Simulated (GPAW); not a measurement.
**Angle-resolved view of monolayer T-TaSe2**

How far below the vacuum do the levels of monolayer T-TaSe2 lie, and where along the normal do they sit? The plain 1×1 cell leaves out the charge-density wave that the real sheet forms. Spin–orbit coupling is left out of the bands unless a step names it.

Program: GPAW 26.7.0. Level of theory: DFT, PBEsol, PAW datasets of GPAW, plane waves, scalar-relativistic. Results are calculated unless marked as measured.

## Step 1: Set-up

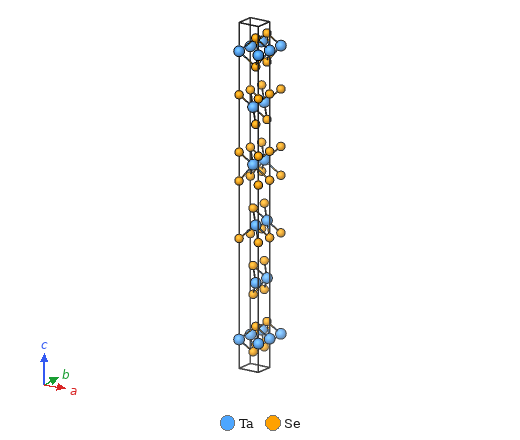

The cell as given, from a free direction (tantalum blue, selenium orange). 1×2×1 cells are drawn. This picture shows the conventional cell, with its axes. Bonds to atoms that aren't drawn are left out. Some periodic images of atoms are drawn too.

Coordinates:

```
Ta Se
1.0
     1.74649    1.00833   13.22830
    -1.74649    1.00833   13.22830
     0.00000   -2.01667   13.22830
Ta Se
2 4
Cartesian
  0.0000 0.0000 3.3017
  0.0000 0.0000 36.3804
  0.0000 0.0000 14.8749
  0.0000 0.0000 8.2892
  0.0000 0.0000 18.1905
  0.0000 0.0000 24.7871
```

## Step 2: The crystal that the slab is cut from

The crystal itself, as given and without relaxation, is the reference for what the surface changes.

Contents of run.py:

```python
import json
import numpy as np
from ase import Atoms
from ase.parallel import paropen
from gpaw import GPAW, PW, FermiDirac, Mixer, MixerDif, setup_paths

setup_paths.insert(0, '.')
atoms = Atoms(['Ta', 'Ta', 'Se', 'Se', 'Se', 'Se'],
              cell=[[1.746485, 1.008334, 13.228299], [-1.746485, 1.008334, 13.228299], [0.0, -2.016668, 13.228299]],
              scaled_positions=[[0.083199, 0.083199, 0.083199], [0.916731, 0.916731, 0.916731], [0.374826, 0.374826, 0.374826], [0.208874, 0.208874, 0.208874], [0.458373, 0.458373, 0.458373], [0.624597, 0.624597, 0.624597]],
              pbc=(True, True, True))
params = dict(mode=PW(420),
              xc='PBEsol',
              kpts={'size': (8, 8, 8), 'gamma': True},
              occupations=FermiDirac(0.05),
              nbands=-4,
              maxiter=200,
              txt='gs.txt')
atoms.calc = calc = GPAW(**params)
atoms.get_potential_energy()
ef = calc.get_fermi_level()
nk, ns = len(calc.get_ibz_k_points()), calc.get_number_of_spins()
out = dict(free=atoms.get_potential_energy(force_consistent=True), ef=ef, nel=calc.get_number_of_electrons(), cell=atoms.cell[:], frac=atoms.get_scaled_positions(wrap=False),
           eig=[[calc.get_eigenvalues(k, s) for k in range(nk)] for s in range(ns)], forces=atoms.get_forces(apply_constraint=False))
with paropen('out.json', 'w') as f:
    json.dump(out, f, default=lambda a: a.tolist())
```

On the command line:

```sh
gpaw-setup -f PBEsol Ta > setup.log
gpaw-setup -f PBEsol Se > setup.log
OMP_NUM_THREADS=1 mpirun -n 4 gpaw python run.py > run.log
```

Output:

```text
__  _  _
 | _ |_)|_||  |
 |__||  | ||/\| - 26.7.0

units:  Angstrom and eV
cores:  4
OpenMP: True

Versions:

Paths:

Git-hashes:

OMP_NUM_THREADS: 1

Environment variables:
  GPAW_CPUPY:          False
  GPAW_DEBUG:          False
  GPAW_MPI_BACKEND:    cgpaw
  GPAW_MPI_OPTIONS:    None
  GPAW_NO_C_EXTENSION: False
  GPAW_NO_GPU_MPI:     False
  GPAW_TRACE:          False
  GPAW_USE_GPUS:       False

Input parameters:
  mode=PW(ecut=420.0),
  kpts=MonkhorstPack(size=(8, 8, 8), gamma=True),
  maxiter=200,
  nbands=-4,
  occupations=Occupations(name='fermi-dirac', width=0.05, fixmagmom=False),
  xc=XC(name='PBEsol')

Diagonalizing LCAO Hamiltonian
Converting LCAO to pw mode

       Ta

       Se

       Se

       Se

       Se

       Ta

Atoms  # Å, Bohr magnetons
|   | symbol |         x |         y |         z |    initial magnetic moments |
|---|--------|-----------|-----------|-----------|-----------------------------|
| 0 |     Ta |  0.000000 |  0.000000 |  3.301744 | ( 0.0000,  0.0000,  0.0000) |
| 1 |     Ta | -0.000000 |  0.000000 | 36.380375 | ( 0.0000,  0.0000,  0.0000) |
| 2 |     Se | -0.000000 | -0.000000 | 14.874931 | ( 0.0000,  0.0000,  0.0000) |
| 3 |     Se |  0.000000 | -0.000000 |  8.289143 | ( 0.0000,  0.0000,  0.0000) |
| 4 |     Se | -0.000000 | -0.000000 | 18.190485 | ( 0.0000,  0.0000,  0.0000) |
| 5 |     Se | -0.000000 | -0.000000 | 24.787068 | ( 0.0000,  0.0000,  0.0000) |

Unit cell  # Å
| periodic |         x |         y |         z |   lengths |    angles |
|----------|-----------|-----------|-----------|-----------|-----------|
|      yes |  1.746485 |  1.008334 | 13.228299 | 13.381138 | 14.999107 |
|      yes | -1.746485 |  1.008334 | 13.228299 | 13.381138 | 14.999107 |
|      yes |  0.000000 | -2.016668 | 13.228299 | 13.381138 | 14.999102 |

Number of symmetries: 2
Symmetry operations  # r_c * U_cc + t_c -> r_c
|   | kind |            matrix            |
|---|------|------------------------------|
| 0 |  E   |  1, 0, 0,  0, 1, 0,  0, 0, 1 |
| 1 |  σ   |  0, 1, 0,  1, 0, 0,  0, 0, 1 |

BZ-sampling:
  Number of BZ points: 512
  Number of IBZ points: 150

  Monkhorst-Pack size: [8, 8, 8]
  Monkhorst-Pack shift: [0.0625, 0.0625, 0.0625]

K-points  # in reciprocal-cell coordinates
|     |                                coordinates |     weight |
|-----|--------------------------------------------|------------|
|   0 | (  0.00000000,   0.00000000,   0.00000000) | 0.00195312 |
|   1 | (  0.00000000,   0.00000000,   0.12500000) | 0.00390625 |
|   2 | (  0.00000000,   0.00000000,   0.25000000) | 0.00390625 |
|   3 | (  0.00000000,   0.00000000,   0.37500000) | 0.00390625 |
|   4 | (  0.00000000,   0.00000000,   0.50000000) | 0.00195312 |
|   5 | (  0.12500000,  -0.12500000,   0.00000000) | 0.00390625 |
|   6 | (  0.12500000,  -0.12500000,   0.12500000) | 0.00781250 |
|   7 | (  0.12500000,  -0.12500000,   0.25000000) | 0.00781250 |
|   8 | (  0.12500000,  -0.12500000,   0.37500000) | 0.00781250 |
|   9 | (  0.12500000,  -0.12500000,   0.50000000) | 0.00390625 |
| ... |                                            |            |
| 149 | (  0.50000000,   0.50000000,   0.50000000) | 0.00195312 |

Plane wave coefficients: 2759
Cutoff: 420.0 eV

Spin-components: 1 (collinear spins)
Bands:           29
Projectors:      32
Spin-degeneracy: 2
Datatype:        complex128

  Storage: CPU
  Wave functions: 189_381_600 bytes (47_345_400 per core)
  Projectors: 169_790_400 bytes (42_447_600 per core)

Parallelization:
  kpt:    4
  domain: 1
  band:   1

Density:
  Valence electrons: 50.0
  Components: 1
  Grid points: [64 64 64]
  Charge: 0.0  # |e|

Potential:
  Grid points: [64 64 64]

species:
  Ta:
    name:    Tantalum
    Z:       73.0
    valence: 13
    core:    60
    charge:  0.0  # [|e|]
    compensation charges:
      type: gauss
      rc: 0.42  # [Å]
      lmax: 2
    cutoffs:
      filter: 2.36  # [Å]
      core: 3.45  # [Å]
    projectors
    | kind |    occ | energy [eV] | rcut [Å] |
    |------|--------|-------------|----------|
    |   5s |  2.000 |     -72.818 |    1.365 |
    |   6s |  2.000 |      -5.457 |    1.365 |
    |   5p |  6.000 |     -39.444 |    1.349 |
    |   6p |  0.000 |      -1.369 |    1.349 |
    |   5d |  3.000 |      -3.632 |    1.307 |
    |    d |        |      23.579 |    1.307 |

    Using partial waves for Ta as LCAO basis

  Se:
    name:    Selenium
    Z:       34.0
    valence: 6
    core:    28
    charge:  0.0  # [|e|]
    compensation charges:
      type: gauss
      rc: 0.27  # [Å]
      lmax: 2
    cutoffs:
      filter: 1.77  # [Å]
      core: 2.67  # [Å]
    projectors
    | kind |    occ | energy [eV] | rcut [Å] |
    |------|--------|-------------|----------|
    |   4s |  2.000 |     -17.281 |    0.847 |
    |   4p |  4.000 |      -6.511 |    1.005 |
    |    s |        |       9.930 |    0.847 |
    |    p |        |      20.700 |    1.005 |
    |    d |        |       0.000 |    0.847 |

    Using partial waves for Se as LCAO basis

Reference energy: -1112325.607038  # eV

eigensolver:
  PPCG
  Converge bands: occupied
  niter=2

density mixing:
  MSR1-Mixer
  Pratt-step length: 0.05
  Maximum mixing coefficient: 0.75
  Old densities: 10
  SVD Regularization: 0.005
  Good broyden scale: 1.0
  Trust region scale: 1.0
  Backstep threshold: 4.0
  History deletion threshold: 6.0
  Fourier metric: weight=20.0, sigma=0.015

occupation numbers:
  Fermi-Dirac:
    width: 0.0500  # eV

poisson solver:
  ecut: 3360.0  # eV

xc functional:
  name: PBEsol with 2 nearest neighbor stencil

Initialization done in: 28.872 s

convergence criteria:
- Maximum [total energy] change in last 3 cyles: 0.0005 eV / valence electron
- Maximum integral of absolute [dens]ity change: 0.0001 electrons / valence electron
- Maximum integral of absolute [eigenst]ate change: 4e-08 eV^2 / valence electron
maximum number of iterations: 200

SCF iterations
|iter     |     time |      energy | eigst |  dens |
|---------|----------|-------------|-------|-------|
|iter:   1|       0s |  -42.162424 | +0.02 |       |
|iter:   2|      32s |  -41.928010 | -1.66 | -1.18 |
|iter:   3|      65s |  -42.010371 | -1.17 | -1.22 |
|iter:   4|      98s |  -41.459621 | -1.62 | -1.28 |
|iter:   5|     130s |  -41.392984 | -1.89 | -1.57 |
|iter:   6|     163s |  -41.428964 | -1.88 | -1.88 |
|iter:   7|     196s |  -41.402333 | -1.86 | -1.92 |
|iter:   8|     229s |  -41.383802 | -2.70 | -2.10 |
|iter:   9|     261s |  -41.384322c| -4.02 | -2.61 |
|iter:  10|     294s |  -41.383618c| -4.99 | -2.90 |
|iter:  11|     327s |  -41.383560c| -5.73 | -3.69 |
|iter:  12|     359s |  -41.383593c| -6.66 | -4.03c|
|iter:  13|     382s |  -41.383596c| -7.53c| -4.70c|

Converged in 13 steps
SCF loop duration: 411.852 s (31.681 s/step)
Energy contributions relative to reference atoms: (reference = -1112325.607038)

Energy contributions:
  Kinetic:          34.067801
  Coulomb:         -37.613022
  Zero:             -0.749396
  External:          0.000000
  Xc:              -37.065125
  Entropy:          -0.047707
  Spinorbit:         0.000000
  ----------------------------
  Free energy:     -41.407449
  Extrapolated:    -41.383596

dipole moment: (-0.000000, -0.000001, -46.647271)  # |e|*Ang

Fermi level: 6.758
Eigenvalues  # (at kpt = [0.000, 0.000, 0.000])
| band index |      eig [eV] | occ [0-2] |
|------------|---------------|-----------|
|          0 |       -61.903 |     2.000 |
|        ... |               |           |
|         16 |         3.848 |     2.000 |
|         17 |         4.700 |     2.000 |
|         18 |         4.700 |     2.000 |
|         19 |         5.757 |     2.000 |
|         20 |         5.757 |     2.000 |
|         21 |         5.983 |     2.000 |
|         22 |         6.654 |     1.781 |
|         23 |         6.654 |     1.781 |
|         24 |         6.830 |     0.384 |
|         25 |         6.882 |     0.156 |
|         26 |         6.882 |     0.156 |
|         27 |         7.740 |     0.000 |
|         28 |         9.856 |     0.000 |

No gap
No difference between direct/indirect transitions

Forces  # eV/Ang
|        x |        y |        z |
|----------|----------|----------|
|  0.00000 |  0.00001 | -0.00263 |  # Ta   0
|  0.00000 |  0.00000 |  0.02171 |  # Ta   1
|  0.00000 |  0.00001 |  0.14410 |  # Se   2
| -0.00000 |  0.00000 | -0.06330 |  # Se   3
|  0.00000 |  0.00000 | -0.15134 |  # Se   4
|  0.00000 | -0.00000 |  0.05154 |  # Se   5

Force computation time: 0.508  # s
```

Wall time 7.4 min (4 MPI ranks of Arm Neoverse V1, shared host); 30 min of CPU time.

Numbers from this step:

| Property | Result |
| --- | --- |
| free energy | -41.41 eV |
| Fermi energy | 6.758 eV |

(Part 1 of 5 ends here.)

[Logs are printed without paths, hosts, clocks, repeated set-up lines and the standing remarks that a program may print on its own settings, such as how far it seeks lower states.]

[Hosts, paths, dates, database ids (printed as entryN), source tags and the programs' standing remarks are cut or masked in the printed files.]

[Maps of the electrostatic potential energy from the unnamed code leave out the sawtooth potential of an applied field or a dipole correction, so their vacuum need not be flat; work functions include it.]
